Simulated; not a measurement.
# YZn (Fm-3m): a soft mode frozen in

Which phase does YZn (Fm-3m) fall into along its unstable mode, and how much energy does it gain?

Program: an electronic-structure code. Level of theory: DFT PBEsol, scalar-relativistic, plane waves, PAW; PAW set soft_1. Results are calculated unless marked as measured.

## Step 1: Starting point

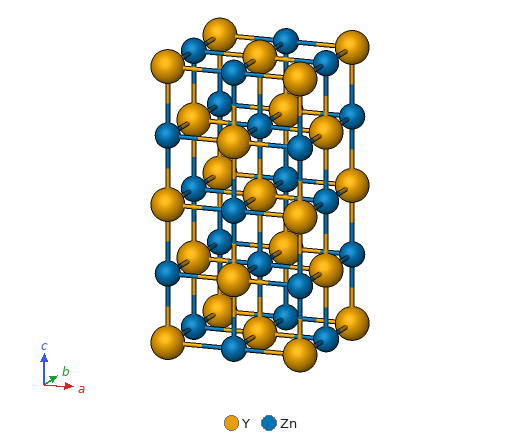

Start, viewed slightly off an axis; yttrium orange, zinc blue. 1×1×2 cells are drawn. This picture shows the conventional cell, with its axes. Some periodic images of atoms are drawn too.

## Step 2: The dispersion

The cell comes from relaxations at this level that are not shown. Stability and thermal properties need the whole zone. Linear response on a 4×4×4 q mesh gives force constants as far as a supercell of that size would.

File input.yaml:

```yaml
crystal:
  lattice:
    - [0.0, 2.9149133251, 2.9149133251]
    - [2.9149133251, 0.0, 2.9149133251]
    - [2.9149133251, 2.9149133251, 0.0]
  atoms:
    - { symbol: "Y", position: [0.0, 0.0, 0.0] }
    - { symbol: Zn, position: [0.5, 0.5, 0.5] }
kpoints:
  mp_grid: { grid: [12, 12, 12] }
hamiltonian:
  xc: pbesol
  pseudopotentials: { kind: paw, paw: { folder: soft_1 }, xc_functional: pbe }
scf:
  occupations: { method: methfessel_paxton, width: 0.2 }
output:
  eigenvalues: true
phonons:
  method: dfpt
  qmesh: [4, 4, 4]
  temperatures: { t_max: 1000, t_step: 50 }
  qpath:
    path:
      - [[0.0, 0.0, 0.0], [0.5, 0.0, 0.5], [0.625, 0.25, 0.625]]
      - [[0.375, 0.375, 0.75], [0.0, 0.0, 0.0], [0.5, 0.5, 0.5], [0.5, 0.25, 0.75], [0.5, 0.0, 0.5]]
    npoints: 10
```

Started as:

```
dft run input.yaml --threads 4 --pin off --max-ram 10240MiB --backend cpu --events-out ev --progress --plain --runs-dir out
```

Numbers of over 12 decimals in the logs are rounded to 6 here.

The log of the run:

```text
Engine: dft, aarch64-unknown-linux-gnu
Pseudopotentials: kind: paw
Pseudopotential: Y, paw, valence charge 11, recommended cutoff 420 eV (normal), soft_1/Y.paw
Pseudopotential: Zn, paw, valence charge 12, recommended cutoff 420 eV (normal), soft_1/Zn.paw
Functional definition: PBEsol
  exchange = pbesol_x
  correlation = pbesol_c
Crystal: 2 atoms, lattice volume = 49.534 Å³
Basis set: ecut = 420 eV, 941 PW (Γ), exchange–correlation on 60×60×60 points (8 copies of the dense FFT grid, shifted against one another)
Bands: 16, of which v1, the nominal top of the filled ones, is band 12 counted from 1 (11 counted from 0)
Symmetry: 48 space group operations
k-points: 72 of 1728
Non-local potential: Y, projectors of the file, l = 0: 3, l = 1: 2, l = 2: 2, l = 3: 1
Non-local potential: Zn, projectors of the file, l = 0: 2, l = 1: 2, l = 2: 3, l = 3: 1
PAW form: soft (Blöchl's): semilocal exchange-correlation on the pseudo side does not see the compensation charge
PAW frozen core: Y, regenerated for the run's functional, and the local potential with it (the file was generated under x = pbe(κ = 0.804, μ = 0.219515), c = pbe(β = 0.066725))
PAW frozen core: Zn, regenerated for the run's functional, and the local potential with it (the file was generated under x = pbe(κ = 0.804, μ = 0.219515), c = pbe(β = 0.066725))
PAW one-centre angular grid: Y, 590 points (default); XC on 64 Gauss nodes
PAW one-centre angular grid: Zn, 590 points (default); XC on 64 Gauss nodes
Initial density: superposition of atomic densities (chi_scale 0.1, normalization cell, long waves kept (reshape's long-wave potential 0.00 eV rms))
Initial wavefunctions: pseudopotential atomic-orbital guess
Functional: x = pbesol(κ = 0.804, μ = 0.123457), c = pbesol(β = 0.046)
SCF iter   1: F=—  HF=-7076.818146 eV  |F-HF|=—  |Δ(HF+E_count)|=         —  Δρ=8.80e-2  dr2=2.95e0  ethr=3.10e-3  ⟨swp⟩=4.9  Hψ=6008  notcnv=0
preconditioner: auto → Kerker (q_TF=auto, 2.401 Å⁻¹)  [metal: Δε(μ)=0.002 eV  Ē_g=11.839 eV  σ=0.200 eV  W_gap=0.01  n_scr=14 (ndim 8)  ℏωp=24.2 eV  f_vac=0.000  D(μ)=2.15/eV (n_scr^D=14)]
SCF iter   2: F=—  HF=-7076.288757 eV  |F-HF|=—  |Δ(HF+E_count)|=   5.29e-1  S|Δr|=    0.00e0  Δρ=3.35e-2  dr2=1.90e-1  ethr=3.10e-3  ⟨swp⟩=2.1  Hψ=2592  notcnv=0  defer=7
SCF iter   3: F=—  HF=-7076.125488 eV  |F-HF|=—  |Δ(HF+E_count)|=   1.63e-1  S|Δr|=    0.00e0  Δρ=1.18e-2  dr2=1.10e-1  ethr=8.25e-4  ⟨swp⟩=2.0  Hψ=2555  notcnv=0  defer=7
SCF iter   4: F=—  HF=-7076.099871 eV  |F-HF|=—  |Δ(HF+E_count)|=   2.56e-2  S|Δr|=    0.00e0  Δρ=6.13e-3  dr2=1.26e-2  ethr=4.76e-4  ⟨swp⟩=2.0  Hψ=2089  notcnv=0  defer=7
SCF iter   5: F=—  HF=-7076.103324 eV  |F-HF|=—  |Δ(HF+E_count)|=   3.45e-3  S|Δr|=    0.00e0  Δρ=2.61e-3  dr2=1.93e-3  ethr=5.47e-5  ⟨swp⟩=2.0  Hψ=1749  notcnv=0  defer=7
SCF iter   6: F=—  HF=-7076.102859 eV  |F-HF|=—  |Δ(HF+E_count)|=   4.64e-4  S|Δr|=    0.00e0  Δρ=3.87e-4  dr2=6.64e-5  ethr=8.38e-6  ⟨swp⟩=2.0  Hψ=2021  notcnv=0  defer=7
SCF iter   7: F=—  HF=-7076.102849 eV  |F-HF|=—  |Δ(HF+E_count)|=   1.01e-5  S|Δr|=    0.00e0  Δρ=1.75e-4  dr2=9.77e-6  ethr=2.89e-7  ⟨swp⟩=1.7  Hψ=1229  notcnv=0  defer=7
SCF iter   8: F=—  HF=-7076.102848 eV  |F-HF|=—  |Δ(HF+E_count)|=   1.35e-6  S|Δr|=    0.00e0  Δρ=1.99e-5  dr2=1.28e-7  ethr=4.25e-8  ⟨swp⟩=2.0  Hψ=1553  notcnv=0  defer=7
SCF iter   9: F=—  HF=-7076.102848 eV  |F-HF|=—  |Δ(HF+E_count)|=   1.71e-7  S|Δr|=    0.00e0  Δρ=8.36e-7  dr2=2.12e-10  ethr=5.56e-10  ⟨swp⟩=2.0  Hψ=1678  notcnv=0  defer=7
SCF iter  10: F=-7076.102848 eV  HF=-7076.102848 eV  |F-HF|=1.82e-12  |Δ(HF+E_count)|=  1.44e-10  S|Δr|=    0.00e0  Δρ=1.58e-7  dr2=7.09e-12  ethr=1.00e-12  ⟨swp⟩=4.5  Hψ=6015  notcnv=0
SCF 1 converged in 10 iterations: F = -7076.102848 eV  dr2 = 7.09e-12
  greatest PAW one-centre occupation: 0.992 electrons in one spin orbital (limit 2), on the Y atom at site 0 (counted from 0), in its partial waves of l = 0
phonons: the bands overlap, so this run is a metal and interpolates without the dipole-dipole term. If the crystal is really an insulator or semiconductor, its LO-TO splitting is missing
NSCF: frozen V_eff on 72 k-points
NSCF: frozen V_eff on 163 k-points
DFPT response loops at q = (0, 0, 0) (fractional): preconditioner auto → Kerker (q_TF=auto, 2.401 Å⁻¹) (partly filled bands, converged f_vac=0.000); β = 1.00, the filter's whole step (`scf.mixing.beta` (0.50) is not read by the response loops under this deck's `scf.mixing.preconditioner`; to damp them name `kerker` or `kerker_dos`, under which they read `scf.mixing.beta`, and type it under 1.00, their step now; both keys bind the ground state too); Broyden in place of MSR1
NSCF: frozen V_eff on 1872 k-points
DFPT response loops at q = (0, 0, 0.25) (fractional): mixed as the last ones told, above
NSCF: frozen V_eff on 952 k-points
DFPT response loops at q = (0, 0, -0.5) (fractional): mixed as the last ones told, above
NSCF: frozen V_eff on 1020 k-points
DFPT response loops at q = (0, 0.25, 0.25) (fractional): mixed as the last ones told, above
NSCF: frozen V_eff on 3456 k-points
DFPT response loops at q = (0, 0.25, -0.5) (fractional): mixed as the last ones told, above
NSCF: frozen V_eff on 1872 k-points
DFPT response loops at q = (0, 0.25, -0.25) (fractional): mixed as the last ones told, above
NSCF: frozen V_eff on 560 k-points
DFPT response loops at q = (0, -0.5, -0.5) (fractional): mixed as the last ones told, above
NSCF: frozen V_eff on 1020 k-points
DFPT response loops at q = (0.25, -0.5, -0.25) (fractional): mixed as the last ones told, above
SCF converged after 10 iterations
Stability not checked: this state was not tested for a lower state beside it, because cold or Methfessel-Paxton smearing, or corrected tetrahedra, fill the levels in a way that the test cannot read (fill_not_monotonic; see scf.lower_state_search)
Free energy (F): -7076.102848 eV
Harris-Foulkes:  -7076.102848 eV  (|F-HF|=1.82e-12)
Internal energy: -7076.103072 eV  (E = F + TS)
E sigma→0 (E₀):  -7076.102904 eV
Entropy (-TS):   0.000224 eV (0.112 meV/atom)
Fermi energy:    9.061016 eV
--- Per-component energies (eV) ---
  E_band       = -95.731896
  E_kinetic    = 463.362308
  E_local      = -2612.870070  (includes V_loc(G=0)·N_el)
  E_nonlocal   = 843.522066
  E_hartree    = 959.716362
  E_xc         = -254.873795
  E_vxc        = -256.023286  (∫ρ·V_xc dr)
  E_paw        = -4620.102003  (= ΣΔE_a)
  E_vpaw       = -453.155302  (= ΣTr[D̂ρ^β])
  E_aug_tail   = -0.000221  (compensation charges beyond the density's cutoff)
  E_ewald      = -1855.803849
  E_core_change = 0.946129  (= ΣΔE_core)
  E_smearing   = 0.000224  (= −TS)
  E_closure    = 0.000000  (closes the sum)
  Σ components = -7076.102848   (vs F -7076.102848, Δ=0.00e0)
--- Band table (eV; the first three rows and the last of 72) ---
  k-point 0: bands = [... 8 lower, 1.8877, 2.4518, 10.7636, 10.7636, 10.7636, 11.8484, 11.8484, 14.1806]
  k-point 1: bands = [... 8 lower, 1.8933, 2.5640, 10.5168, 10.7635, 10.7635, 11.5793, 11.5793, 13.9236]
  k-point 2: bands = [... 8 lower, 1.9086, 2.8944, 9.8596, 10.5139, 10.5139, 11.4122, 11.4122, 13.4758]
  k-point 71: bands = [... 8 lower, 2.0111, 5.2571, 8.4477, 8.4477, 9.0287, 12.9229, 12.9229, 13.2213]
--- Phonons (Γ-DFPT): 2 representative perturbations + reference (Σ response iterations 7) ---
  ASR residual: 1.303e-4 → 0.000e0 eV/Å²; symmetrization residual: 3.740e-6 eV/Å²
  ASR residual per site (eV/Å²): 2.13e-5 1.30e-4
  Γ frequencies (cm⁻¹): 0.00 0.00 0.00 155.59 155.59 155.59
--- Phonons (arbitrary-q DFPT): 8 irreducible q on the 4×4×4 mesh ---
  q = [0.0000, 0.0000, 0.0000] (star 1, of the zone-centre solve; hermiticity 2.23e-6, symmetrization 2.24e-12): -0.00 0.00 0.00 155.59 155.59 155.59
  q = [0.0000, 0.0000, 0.2500] (star 8, 2 solved perturbations on 936 of 1728 k-point pairs; hermiticity 1.64e-6, symmetrization 5.95e-13): 68.07 68.07 70.61 144.65 144.65 147.83
  q = [0.0000, 0.0000, -0.5000] (star 4, 2 solved perturbations on 476 of 1728 k-point pairs; hermiticity 8.82e-14, symmetrization 3.24e-13): 107.22 107.22 112.31 120.31 125.97 125.97
  q = [0.0000, 0.2500, 0.2500] (star 6, 4 solved perturbations in 1608 linear systems a pass and spin channel, the states on 510 of 1728 k-point pairs; hermiticity 3.00e-6, symmetrization 1.96e-13): -41.43 -41.43 105.21 133.13 159.28 159.28
  q = [0.0000, 0.2500, -0.5000] (star 24, 4 solved perturbations in 5328 linear systems a pass and spin channel, the states on 1728 of 1728 k-point pairs; hermiticity 2.77e-6, symmetrization 1.30e-13): 26.00 36.75 40.81 153.94 155.90 163.37
  q = [0.0000, 0.2500, -0.2500] (star 12, 4 solved perturbations in 2892 linear systems a pass and spin channel, the states on 936 of 1728 k-point pairs; hermiticity 1.39e-6, symmetrization 1.95e-13): -61.32 100.50 112.72 130.94 132.77 166.66
  q = [0.0000, -0.5000, -0.5000] (star 3, 4 solved perturbations in 886 linear systems a pass and spin channel, the states on 280 of 1728 k-point pairs; hermiticity 1.51e-6, symmetrization 7.36e-13): -64.07 -64.07 -62.51 167.25 167.25 175.02
  q = [0.2500, -0.5000, -0.2500] (star 6, 4 solved perturbations in 1544 linear systems a pass and spin channel, the states on 510 of 1728 k-point pairs; hermiticity 5.02e-7, symmetrization 2.81e-13): -70.46 -70.46 104.65 123.33 167.30 167.30
  sum rule: each row above includes the acoustic sum rule's correction from the zone centre's row sums; it moved no ω² by more than (0.74 cm⁻¹)²
  mesh force constants: q→R imaginary residual 7.87e-18; ASR residual 1.303e-4 → 0.000e0 eV/Å²; symmetrization residual 6.217e-15 eV/Å²
  interpolated dispersion: 62 rows × 6 modes
  density of states and harmonic sums: on the 20×20×20 q-mesh, interpolated from the force constants of a 4×4×4 supercell (no non-analytic term)
  largest difference from the sums on the solved wave vectors: F 1.08e-1 eV, S 1.40e-4 and C_V 3.29e-5 eV/K
  zero-point energy: 0.036712 eV/cell   skipped modes (ω ≤ 0): 295, of them read as no rigid motion or as one in doubt: 292 (1.117e0 modes/cell left out, lowest -70.46 cm⁻¹)   left out of the sums: 1.86e-1 of the cell's modes: C_V's classical limit lies that fraction below 3 k_B per atom; for a crystal, a wire or a layer, F and S can be off by more, and a phonons.interpolated_qmesh denser along its periods is the remedy for the sampling
```

The job ended after 5.8 min (4 threads of Arm Neoverse V1, shared host; peak memory 3.3 GiB; 23 min of CPU time).

The column dr2 measures how far the density is from self-consistency, as an energy; F and HF (Harris–Foulkes) agree once it is small.

Numbers from this step:

| Property | Result |
| --- | --- |
| volume per atom | 24.77 Å³ |
| gap on the k-mesh | 0 eV |
| sum-rule residual before enforcement | 1.30e-4 eV/Å² |
| lowest frequency on the path | -70.48 cm⁻¹ |
| point group | m-3m |
| highest frequency on the path or at a solved wavevector | 175.0 cm⁻¹ |
| highest optical mode at the zone centre (no LO-TO term) | 155.6 cm⁻¹ |
| lowest optical zone-centre mode | 155.6 cm⁻¹ |
| lowest mode on the q mesh (acoustic modes at Γ apart) | -70.46 cm⁻¹ |

Frequencies (cm⁻¹) solved at each irreducible wavevector; negative means imaginary. Frequencies by wavevector, by row:

```
q in reciprocal lattice units  star  mode 1  mode 2  mode 3  mode 4  mode 5  mode 6
                        0 0 0     1       0       0       0   155.6   155.6   155.6
                     0 0 0.25     8    68.1    68.1    70.6   144.7   144.7   147.8
                     0 0 -0.5     4   107.2   107.2   112.3   120.3     126     126
                  0 0.25 0.25     6   -41.4   -41.4   105.2   133.1   159.3   159.3
                  0 0.25 -0.5    24      26    36.8    40.8   153.9   155.9   163.4
                 0 0.25 -0.25    12   -61.3   100.5   112.7   130.9   132.8   166.7
                  0 -0.5 -0.5     3   -64.1   -64.1   -62.5   167.2   167.2     175
              0.25 -0.5 -0.25     6   -70.5   -70.5   104.7   123.3   167.3   167.3
```

Interpolated from a 4×4×4 q mesh. The phonon branches at the labelled points (cm⁻¹):

```
    point  branch 1  branch 2  branch 3  branch 4  branch 5  branch 6
        Γ         0         0         0       156       156       156
        X       -64       -64       -62       167       167       175
        U       -67        18        33       156       157       171
jump to K       -67        18        33       156       157       171
        Γ         0         0         0       156       156       156
        L       107       107       112       120       126       126
        W       -70       -70       105       123       167       167
        X       -64       -64       -62       167       167       175
```

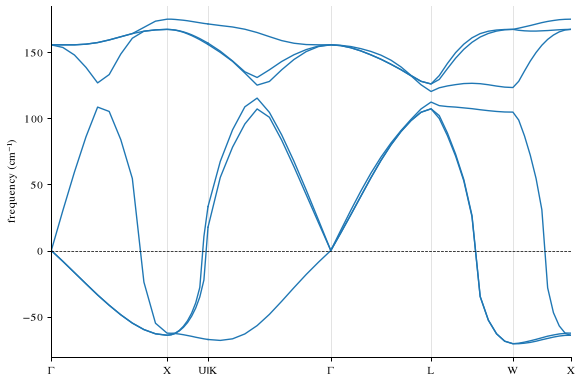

Phonon branches along the path.

Symmetry leaves 8 wavevectors to solve. The lowest mode among them, the acoustic zeros apart, lies at q = (0.25, -0.5, -0.25) and is imaginary, 70.5i cm⁻¹, so the energy falls along it.

## Step 3: The mode frozen in, largest atomic shift 0 Å

The mode followed lies at q = (0.25, -0.5, -0.25) with frequency 70.5i cm⁻¹ and is 2-fold degenerate, the softest among the wavevectors solved. At small amplitude the distorted cell has space group no. 70 by a symmetry search on the positions. The undistorted cell that holds it gives the zero of energy on the same k mesh.

System of this step: YZn. It takes space group Fm-3m (No. 225, cubic). Conventional cell: a = 5.830 Å, b = 5.830 Å, c = 5.830 Å, α = 90.00°, β = 90.00°, γ = 90.00°. Nearest to Y lie 6 Zn at 2.91 Å. Nearest to Zn lie 6 Y at 2.91 Å. Farther neighbours are not listed.

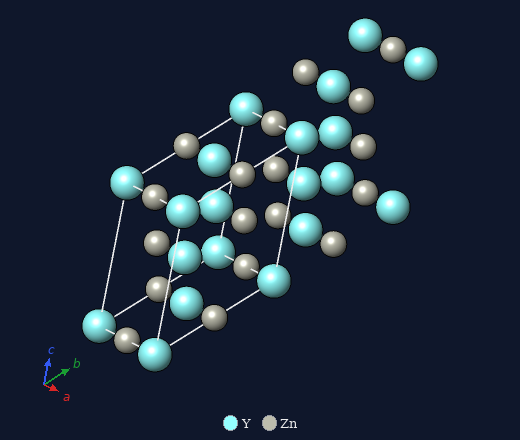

The cell of this step (yttrium light teal, zinc light grey). 1×2×1 cells are drawn. Some periodic images of atoms are drawn too.

input.yaml, the sections that differ from step 2:

```yaml
crystal:
  lattice:
    - [0.0, 0.0, -5.8298266502]
    - [5.8298266502, 0.0, 0.0]
    - [2.9149133251, -5.8298266502, -2.9149133251]
  atoms:
    - { symbol: "Y", position: [0.75, 0.25, 0.5] }
    - { symbol: "Y", position: [0.25, 0.75, 0.5] }
    - { symbol: "Y", position: [0.5, 0.5, 0.0] }
    - { symbol: "Y", position: [0.0, 0.0, 0.0] }
    - { symbol: Zn, position: [0.5, 0.0, 0.0] }
    - { symbol: Zn, position: [0.0, 0.5, 0.0] }
    - { symbol: Zn, position: [0.25, 0.25, 0.5] }
    - { symbol: Zn, position: [0.75, 0.75, 0.5] }
kpoints:
  mp_grid: { grid: [8, 8, 8] }
output:
  forces: true
  stress: true
  eigenvalues: true
# hamiltonian, scf: as in step 2
# phonons: removed
```

The log of the run:

```text
[...]
Crystal: 8 atoms, lattice volume = 198.138 Å³
Basis set: ecut = 420 eV, 3827 PW (Γ), exchange–correlation on 80×80×96 points (8 copies of the dense FFT grid, shifted against one another)
Bands: 56, of which v1, the nominal top of the filled ones, is band 46 counted from 1 (45 counted from 0)
Symmetry: 64 space group operations
[...]
k-points: 59 of 512
[...]
k-point 0: bands = [... 42 lower, 8.4476, 8.4476, 8.4476, 9.0282, 9.0282, 9.1115, 10.7637, 10.7637, ... 6 higher]
  k-point 1: bands = [... 42 lower, 8.3421, 8.6138, 8.6138, 9.1554, 9.3059, 9.3059, 10.6667, 10.7360, ... 6 higher]
  k-point 2: bands = [... 42 lower, 8.2898, 8.8244, 8.8244, 9.2852, 10.0277, 10.0277, 10.4159, 10.4423, ... 6 higher]
  k-point 58: bands = [... 42 lower, 7.0654, 7.0654, 9.0865, 9.0865, 9.0865, 9.0865, 9.3187, 9.3187, ... 6 higher]
[key lines of the parts left out:]
SCF converged after 9 iterations
Free energy (F): -28304.411257 eV
Fermi energy:    9.062408 eV
P = ⅓ Tr σ = -0.0197 GPa (-0.197 kbar)
```

Wall time 12 s (4 threads); peak memory 0.87 GiB; 47 s of CPU time.

Numbers from this step:

- pressure: -0.01967 GPa
- energy from the undistorted cell: 0 meV/atom

The run ends at a pressure of -0.02 GPa.

## Step 4: The mode frozen in, largest atomic shift 0.45 Å

The atoms are moved along the unstable eigenvector, the largest shift by 0.45 Å, with the cell fixed.

input.yaml, the sections that differ from step 3:

```yaml
crystal:
  lattice:
    - [0.0, 0.0, -5.8298266502]
    - [5.8298266502, 0.0, 0.0]
    - [2.9149133251, -5.8298266502, -2.9149133251]
  atoms:
    - { symbol: "Y", position: [0.7008461418, 0.2991538582, 0.5] }
    - { symbol: "Y", position: [0.2991538582, 0.7008461418, 0.5] }
    - { symbol: "Y", position: [0.5491538582, 0.4508461418, 0.0] }
    - { symbol: "Y", position: [-0.0491538582, 0.0491538582, 0.0] }
    - { symbol: Zn, position: [0.4454189514, -0.0545810486, 0.0] }
    - { symbol: Zn, position: [0.0545810486, 0.5545810486, 0.0] }
    - { symbol: Zn, position: [0.1954189514, 0.1954189514, 0.5] }
    - { symbol: Zn, position: [0.8045810486, 0.8045810486, 0.5] }
# kpoints, hamiltonian, scf, output: as in step 3
```

The log of the run:

```text
[...]
Crystal: 8 atoms, lattice volume = 198.138 Å³
Basis set: ecut = 420 eV, 3827 PW (Γ), exchange–correlation on 80×80×96 points (8 copies of the dense FFT grid, shifted against one another)
Bands: 56, of which v1, the nominal top of the filled ones, is band 46 counted from 1 (45 counted from 0)
Symmetry: 8 space group operations
[...]
k-points: 95 of 512
[...]
k-point 0: bands = [... 42 lower, 8.2993, 8.3282, 8.6134, 9.0790, 9.2369, 9.2466, 10.0442, 10.4359, ... 6 higher]
  k-point 1: bands = [... 42 lower, 8.1869, 8.4659, 8.6208, 9.2574, 9.3093, 9.4567, 10.0749, 10.3618, ... 6 higher]
  k-point 2: bands = [... 42 lower, 8.1583, 8.6375, 8.7925, 9.2644, 9.8785, 9.8939, 10.1719, 10.2382, ... 6 higher]
  k-point 94: bands = [... 42 lower, 7.9208, 7.9208, 8.7108, 8.7108, 9.4412, 9.4412, 9.5178, 9.5178, ... 6 higher]
[key lines of the parts left out:]
SCF converged after 9 iterations
Free energy (F): -28304.897592 eV
Fermi energy:    9.151303 eV
P = ⅓ Tr σ = -2.2842 GPa (-22.842 kbar)
```

Run time: 18 s. Hardware: 4 threads; peak memory 1.1 GiB; 69 s of CPU time.

Numbers from this step:

* pressure: -2.284 GPa
* energy from the undistorted cell: -60.45 meV/atom

The energy, extrapolated to zero smearing, is -60.45 meV/atom against the undistorted cell.

The run ends at a pressure of -2.28 GPa, with forces up to 0.29 eV/Å.

## Step 5: Energy along the mode, all amplitudes (two of the runs are shown above)

An imaginary frequency means negative curvature, so the energy should fall and then rise again as anharmonic terms take over.

This step gave:

```yaml
depth_at_the_lowest_point_sampled: 60.45 meV/atom
largest_atomic_shift_at_that_point: 0.45 Å
```

Energy from the parent against largest atomic shift:

```
largest atomic shift (Å)  energy from the parent (meV/atom)
                   0.000                                  0
                   0.040                              -1.01
                   0.080                              -3.98
                   0.140                              -11.6
                   0.220                              -26.1
                   0.320                              -45.6
                   0.450                              -60.5
                   0.600                              -40.4
```

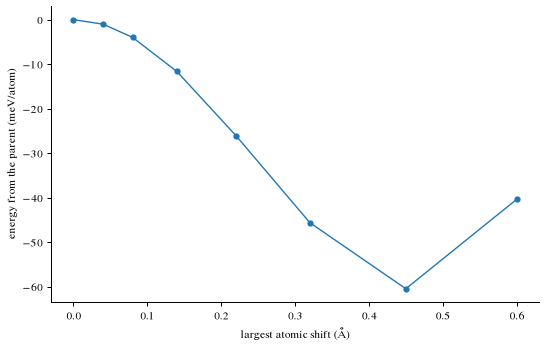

Energy from the parent, plotted against largest atomic shift.

Displacement at unit largest shift by atom:

```
atom   x (Å)  y (Å)   z (Å)   size
  Y1   0.637  0.000   0.637  0.901
  Y2  -0.637  0.000  -0.637  0.901
  Y3  -0.637  0.000  -0.637  0.901
  Y4   0.637  0.000   0.637  0.901
 Zn5  -0.707  0.000   0.707  1.000
 Zn6   0.707  0.000  -0.707  1.000
 Zn7  -0.707  0.000   0.707  1.000
 Zn8   0.707  0.000  -0.707  1.000
```

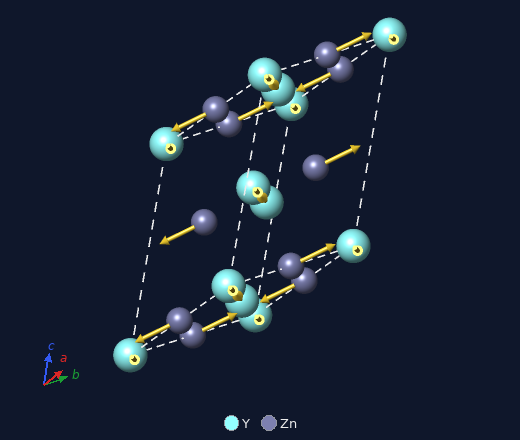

Displacement at unit largest shift as arrows, the longest 1.000 Å. Some periodic images of atoms are drawn too.

The lowest of the steps tried is at 0.45 Å, 60.5 meV/atom below the parent; the bottom of the well need not coincide with a step.

(Part 1 of 3 ends here.)

[Logs are printed without paths, hosts, clocks, repeated set-up lines and the standing remarks that a program may print on its own settings, such as how far it seeks lower states.]

[Hosts, paths, dates, database ids (printed as entryN), source tags and the programs' standing remarks are cut or masked in the printed files.]
